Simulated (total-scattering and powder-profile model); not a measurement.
# Preferred orientation in the powder pattern of TiO

TiO, hexagonal, space group P6̄m2 (No. 187), with a = 3.031 Å and c = 3.238 Å. The lines were simulated for Cu Kα₁ and Kα₂ radiation, once for crystallites that point in all directions alike and once for a sample with a preferred orientation. Lines that stand closer than their width are drawn as one, and each pattern is scaled to its own strongest.

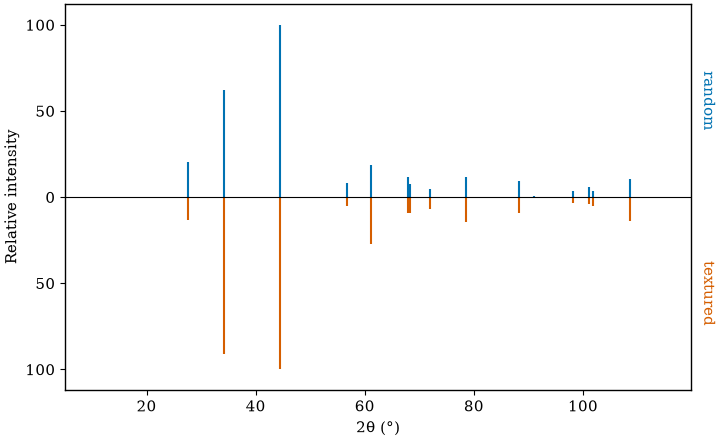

(100) at 34.1° changes most, from 62 % to 91 % of the strongest peak. The texture follows the March–Dollase function with parameter 1.2, over 1: crystallites lie mostly with (001) planes standing on the sample's surface, as needles do, and reflections of planes near to (001) lose. Positions don't change, so such a pattern still fits the lattice but not the intensities that the structure alone would give.
